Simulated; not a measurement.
# AlAs: the dielectric function

AlAs (space group F4̄3m, No. 216); a = 5.661 Å. The program computed the response with PBE, from independent transitions between the bands, on a mesh of 10 × 10 × 10 k-points, with Gaussian lines of 0.25 eV full width.

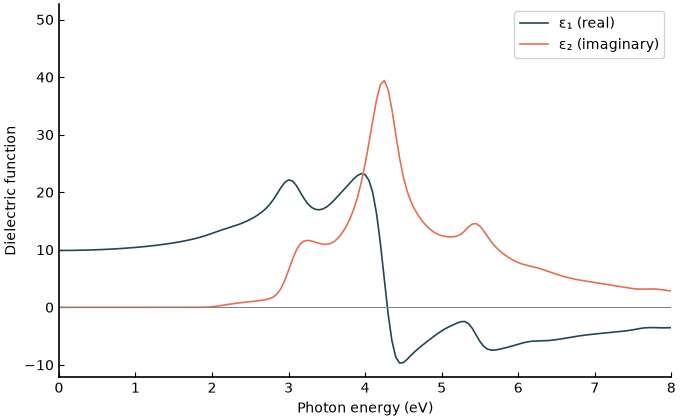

## Exercises

1. What refractive index does the plot give for light well below the gap?
2. At which photon energy is ε₂ largest?

## Answers

1. √9.87 = 3.14.
2. At 4.2 eV.

Weak waves in the curves can still stem from the k-mesh. The attraction between electron and hole is left out; it would move strength to lower energies. Local fields are left out too. The smallest gap of all, 1.55 eV on the mesh, is indirect; the weak absorption that sets in there needs phonons and is missing here. PBE as a rule gives too small gaps, so direct absorption probably starts at a higher energy in the real crystal.

Cost of the run (SCF and optical response, PBE, AlAs, 2 atoms, k-mesh 7×7×7, cutoff 420 eV, dense mesh 10×10×10): 5.3 s of wall time on 4 threads of Arm Neoverse V2, shared host.
